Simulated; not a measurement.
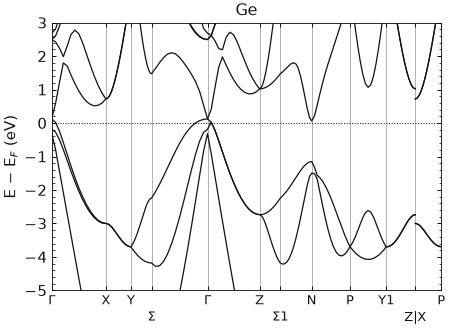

Band structure. Energies are counted from the Fermi level.

Which Bravais lattice do the labels of the path belong to?

Answer. A body-centred tetragonal lattice: the path Γ–X–Y–Σ–Γ–Z–Σ1–N–P–Y1–Z|X–P runs through the special points of its Brillouin zone.

Calculation on Ge, space group I4_1/amd (No. 141), 2 atoms in the primitive cell; a = 4.001 Å, c = 5.884 Å (tetragonal axes).

Method: PBE, built-in PAW, no spin polarisation, no spin-orbit coupling, 7×7×7 k mesh, 420 eV cutoff, Fermi-Dirac smearing of 0.05 eV.

Does this material conduct, going by its bands?

Answer. A metal: bands cross the Fermi level along this path.

Which levels at Σ lie nearest to the Fermi level?

Answer. At Σ the nearest levels lie 2.25 eV below and 1.47 eV above the Fermi level.

The bands overlap only a little at an even electron count, and semilocal functionals can close small gaps, so the real material need not be a metal. The k mesh is thin for a metal, so its Fermi level is uncertain. The cell is under a strain of +4 % (uniaxial). Bands are joined in order of energy, so crossings between the computed points show as kinks or gaps. In reduced coordinates of the cell that was run, X is (−0.5, 0, −0.5), Y is (−0.5, −0.231, −0.731), Σ is (−0.366, −0.366, −0.731), Z is (0.5, 0.5, 0), Σ1 is (0.366, 0.366, −0.269), N is (0, 0, −0.5), P is (−0.25, 0.25, −0.5) and Y1 is (0.231, 0.5, −0.269).

Timing: the PBE band structure behind this (2 atoms in its input) took 2.4 s on 2 threads of Arm Neoverse V2, with a peak memory of 0.33 GiB. The command was `dft run input.yaml --threads 2 --pin off --max-ram 5632MiB --backend cpu --events-out ev --progress --plain --runs-dir out`. The host was shared, so the time is rough. The program was a development build.
